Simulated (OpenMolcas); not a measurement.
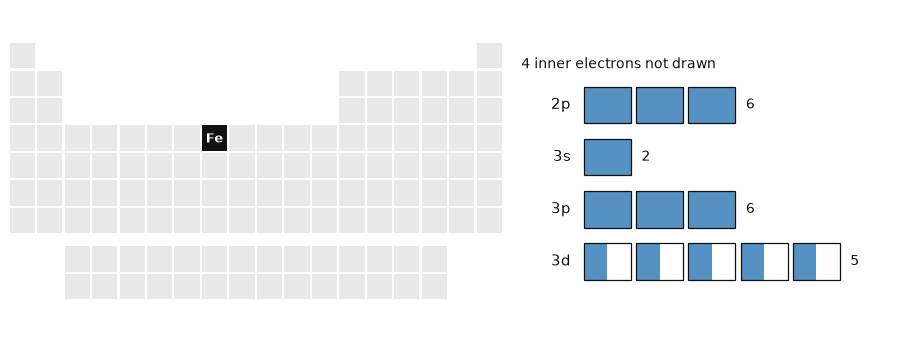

Left, the place of iron in the periodic table; right, the outer shells of the leading configuration of the lowest level: a box for each of the 2l + 1 orbitals, shaded by the share of the shell that is filled, with the electron count at the right.

Multiconfigurational calculation: Fe³⁺ (part 1 of 2)

Fe³⁺, among 6 point charges of −0.8 e at 1.99 Å, octahedron (Oh), whose field is part of the energies. Computed at this level: state-averaged CASSCF, active space 5 electrons in the shell 3d, basis ANO-RCC-VDZP, DKH2 scalar Hamiltonian, spin-orbit coupling by RASSI with atomic mean-field integrals (OpenMolcas).

Output (extracts):
```
--- SEWARD ---
Basis set label: FE.ANO-RCC...5S4P2D1F.

      Electronic valence basis set:
      ------------------
      Associated Effective Charge  26.000000 au
      Associated Actual Charge     26.000000 au
      Nuclear Model: Point charge

      Shell  nPrim  nBasis  Cartesian Spherical Contaminant
         s      21       5        X
         p      15       4        X
         d      10       2                 X
         f       6       1                 X
                  Relativistic Douglas-Kroll-Hess integrals:
                    - DKH order of Hamiltonian: 2
                    - DKH order of Properties : 0
                  Atomic mean-field integrals
--- RASSCF ---
Wave function specifications:
      -----------------------------

      Number of closed shell electrons          18
      Number of electrons in active shells       5
      Max number of holes in RAS1 space          0
      Max nr of electrons in RAS3 space          0
      Number of inactive orbitals                9
      Number of active orbitals                  5
      Number of secondary orbitals              20
      Spin quantum number                      2.5
      State symmetry                             1
Orbital specifications:
      -----------------------

      Symmetry species                           1   2
                                                ag  au
      Frozen orbitals                            0   0
      Inactive orbitals                          3   6
      Active orbitals                            5   0
      RAS1 orbitals                              0   0
      RAS2 orbitals                              5   0
      RAS3 orbitals                              0   0
      Secondary orbitals                         7  13
      Deleted orbitals                           0   0
      Number of basis functions                 15  19
      Number of CSFs                             1
      Number of root(s) required                 1
      Iter CI   SX   CI       RASSCF       Energy    max ROT     max BLB   max BLB  Level Ln srch  Step   QN
          iter iter root      energy       change     param      element    value   shift minimum  type update
 Nr of preliminary CI iterations:   1
      Total energies have been shifted. Add                -1000.00 au
        1   1    5    1  -273.02150783    0.00E+00  -1.86E-01*   4  10 2 -3.81E-01*  0.00   0.00    SX    NO
        2   1    5    1  -273.27103862   -2.50E-01*  6.28E-02    6  12 2  2.80E-01*  0.09   0.00    SX    NO
        3   1    5    1  -273.29674042   -2.57E-02* -4.48E-02    6  12 2 -1.00E-01*  0.00   0.00    SX    NO
        4   1    5    1  -273.30345940   -6.72E-03* -2.75E-02    6  12 2  7.08E-02*  0.02   0.00    SX    NO
        5   1    5    1  -273.30584661   -2.39E-03* -1.04E-02    6  12 2 -4.38E-02*  0.00   0.61    QN   YES
        6   1    4    1  -273.30763091   -1.78E-03* -6.83E-04    6  12 2 -1.97E-03*  0.00   1.06    QN   YES
        7   1    3    1  -273.30763635   -5.44E-06*  5.39E-06    6  12 2  6.92E-05   0.00   0.99    QN   YES
        8   1    3    1  -273.30763636   -2.08E-09  -8.01E-07    4  10 2  5.80E-06   0.00   1.09    QN   YES
      Convergence after  8 iterations
        9   1    3    1  -273.30763636   -2.46E-11  -8.01E-07    7  14 1  9.20E-08   0.00   1.09    QN   YES
      Natural orbitals and occupation numbers for root  1
      sym 1:   1.000000   1.000000   1.000000   1.000000   1.000000
::    RASSCF root number  1 Total energy:  -1273.30763636
--- RASSCF ---
Wave function specifications:
      -----------------------------

      Number of closed shell electrons          18
      Number of electrons in active shells       5
      Max number of holes in RAS1 space          0
      Max nr of electrons in RAS3 space          0
      Number of inactive orbitals                9
      Number of active orbitals                  5
      Number of secondary orbitals              20
      Spin quantum number                      1.5
      State symmetry                             1
Orbital specifications:
      -----------------------

      Symmetry species                           1   2
                                                ag  au
      Frozen orbitals                            0   0
      Inactive orbitals                          3   6
      Active orbitals                            5   0
      RAS1 orbitals                              0   0
      RAS2 orbitals                              5   0
      RAS3 orbitals                              0   0
      Secondary orbitals                         7  13
      Deleted orbitals                           0   0
      Number of basis functions                 15  19
      Number of CSFs                            24
      Number of root(s) required                24
      Iter CI   SX   CI       RASSCF       Energy    max ROT     max BLB   max BLB  Level Ln srch  Step   QN
          iter iter root      energy       change     param      element    value   shift minimum  type update
 Nr of preliminary CI iterations:   1
      Total energies have been shifted. Add                -1000.00 au
        1   1    3    0  -273.09069003    0.00E+00  -1.74E-02    8  15 1 -2.37E-02*  0.00   0.00    SX    NO
        2   1    4    0  -273.09177373   -1.08E-03* -8.03E-03    6  10 2 -2.48E-02*  0.00   0.00    SX    NO
        3   1    4    0  -273.09201097   -2.37E-04* -5.70E-03    6  10 2  1.34E-02*  0.00   0.00    SX    NO
        4   1    4    0  -273.09210684   -9.59E-05*  3.71E-03    6  10 2 -9.15E-03*  0.00   0.00    SX    NO
        5   1    4    0  -273.09214915   -4.23E-05*  1.47E-03    6  10 2  5.99E-03*  0.00   0.60    QN   YES
        6   1    3    0  -273.09218114   -3.20E-05*  5.26E-06    6  10 2  2.99E-05   0.00   1.00    QN   YES
        7   1    2    0  -273.09218114   -5.52E-10  -7.48E-08    6  10 2  6.32E-07   0.00   1.00    QN   YES
      Convergence after  7 iterations
        8   1    2    0  -273.09218114    1.36E-12  -7.48E-08    6  10 2  6.20E-08   0.00   1.00    QN   YES
      Natural orbitals and occupation numbers for root  1
      sym 1:   1.095938   1.297797   0.694817   0.903912   1.007536
      Natural orbitals and occupation numbers for root  2
      sym 1:   1.304010   1.090915   0.690278   0.908461   1.006335
      Natural orbitals and occupation numbers for root  3
      sym 1:   1.035993   1.009465   0.642415   1.354260   0.957866
::    RASSCF root number  1 Total energy:  -1273.13869553
::    RASSCF root number  2 Total energy:  -1273.13869553
::    RASSCF root number  3 Total energy:  -1273.13869553
::    RASSCF root number  4 Total energy:  -1273.13786511
::    RASSCF root number  5 Total energy:  -1273.13786511
::    RASSCF root number  6 Total energy:  -1273.13786511
::    RASSCF root number  7 Total energy:  -1273.13747453
::    RASSCF root number  8 Total energy:  -1273.13747453
::    RASSCF root number  9 Total energy:  -1273.13726988
::    RASSCF root number 10 Total energy:  -1273.11002072
::    RASSCF root number 11 Total energy:  -1273.11002072
::    RASSCF root number 12 Total energy:  -1273.11002072
::    RASSCF root number 13 Total energy:  -1273.09674471
::    RASSCF root number 14 Total energy:  -1273.09674471
::    RASSCF root number 15 Total energy:  -1273.09674471
::    RASSCF root number 16 Total energy:  -1273.09592441
::    RASSCF root number 17 Total energy:  -1273.09592441
::    RASSCF root number 18 Total energy:  -1273.02360862
::    RASSCF root number 19 Total energy:  -1273.02360862
::    RASSCF root number 20 Total energy:  -1273.02360862
::    RASSCF root number 21 Total energy:  -1273.02208011
::    RASSCF root number 22 Total energy:  -1273.02208011
::    RASSCF root number 23 Total energy:  -1273.02208011
::    RASSCF root number 24 Total energy:  -1273.02123522
--- RASSCF ---
Wave function specifications:
      -----------------------------

      Number of closed shell electrons          18
      Number of electrons in active shells       5
      Max number of holes in RAS1 space          0
      Max nr of electrons in RAS3 space          0
      Number of inactive orbitals                9
      Number of active orbitals                  5
      Number of secondary orbitals              20
      Spin quantum number                      0.5
      State symmetry                             1
Orbital specifications:
      -----------------------

      Symmetry species                           1   2
                                                ag  au
      Frozen orbitals                            0   0
      Inactive orbitals                          3   6
      Active orbitals                            5   0
      RAS1 orbitals                              0   0
      RAS2 orbitals                              5   0
      RAS3 orbitals                              0   0
      Secondary orbitals                         7  13
      Deleted orbitals                           0   0
      Number of basis functions                 15  19
      Number of CSFs                            75
      Number of root(s) required                75
      Iter CI   SX   CI       RASSCF       Energy    max ROT     max BLB   max BLB  Level Ln srch  Step   QN
          iter iter root      energy       change     param      element    value   shift minimum  type update
 Nr of preliminary CI iterations:   1
      Total energies have been shifted. Add                -1000.00 au
        1   1    3    0  -272.96380699    0.00E+00  -7.63E-03    6  13 1 -1.11E-02*  0.00   0.00    SX    NO
        2   1    4    0  -272.96420301   -3.96E-04* -3.44E-03    6  10 2 -1.50E-02*  0.00   0.00    SX    NO
        3   1    4    0  -272.96428819   -8.52E-05*  2.46E-03    6  10 2  8.05E-03*  0.00   0.00    SX    NO
        4   1    4    0  -272.96432302   -3.48E-05* -1.59E-03    6  10 2 -5.53E-03*  0.00   0.00    SX    NO
        5   1    4    0  -272.96433826   -1.52E-05* -6.33E-04    6  10 2  3.61E-03*  0.00   0.60    QN   YES
        6   1    3    0  -272.96434985   -1.16E-05* -1.67E-06    6  10 2  9.71E-06   0.00   1.00    QN   YES
        7   1    2    0  -272.96434985   -7.66E-11  -9.59E-09    3   9 1  7.46E-08   0.00   1.00    QN   YES
      Convergence after  7 iterations
        8   1    2    0  -272.96434985   -9.09E-13  -9.59E-09    3   9 1  7.52E-09   0.00   1.00    QN   YES
      Natural orbitals and occupation numbers for root  1
      sym 1:   1.215053   1.229378   1.013886   0.773629   0.768054
      Natural orbitals and occupation numbers for root  2
      sym 1:   1.007440   1.229164   0.767301   0.772060   1.224035
      Natural orbitals and occupation numbers for root  3
      sym 1:   1.226086   1.014623   1.216783   0.764952   0.777557
::    RASSCF root number  1 Total energy:  -1273.06675024
::    RASSCF root number  2 Total energy:  -1273.06675024
::    RASSCF root number  3 Total energy:  -1273.06675024
::    RASSCF root number  4 Total energy:  -1273.06650129
::    RASSCF root number  5 Total energy:  -1273.06609297
::    RASSCF root number  6 Total energy:  -1273.06609297
::    RASSCF root number  7 Total energy:  -1273.06609297
::    RASSCF root number  8 Total energy:  -1273.06600945
::    RASSCF root number  9 Total energy:  -1273.06600945
::    RASSCF root number 10 Total energy:  -1273.06600945
::    RASSCF root number 11 Total energy:  -1273.06590706
::    RASSCF root number 12 Total energy:  -1273.06590706
::    RASSCF root number 13 Total energy:  -1273.06523450
::    RASSCF root number 14 Total energy:  -1273.03677451
::    RASSCF root number 15 Total energy:  -1273.03677451
::    RASSCF root number 16 Total energy:  -1273.03677451
::    RASSCF root number 17 Total energy:  -1273.03359293
::    RASSCF root number 18 Total energy:  -1273.03359293
::    RASSCF root number 19 Total energy:  -1273.02787400
::    RASSCF root number 20 Total energy:  -1273.02787400
::    RASSCF root number 21 Total energy:  -1273.02787400
::    RASSCF root number 22 Total energy:  -1273.02738803
::    RASSCF root number 23 Total energy:  -1273.02491856
::    RASSCF root number 24 Total energy:  -1273.02491856
::    RASSCF root number 25 Total energy:  -1273.02491856
::    RASSCF root number 26 Total energy:  -1273.01096235
::    RASSCF root number 27 Total energy:  -1273.01096235
::    RASSCF root number 28 Total energy:  -1273.01096235
::    RASSCF root number 29 Total energy:  -1273.01035707
::    RASSCF root number 30 Total energy:  -1273.01035707
```

(Continued in part 2.) Outcome of the run: converged.

Time and hardware: the OpenMolcas run behind this took 36 s on one thread of Arm Neoverse N1. The command was `OMP_NUM_THREADS=1 MOLCAS_MEM=1689 MOLCAS_PROJECT=a pymolcas a.inp > a.log`. The host was shared with other jobs, which can slow a run.
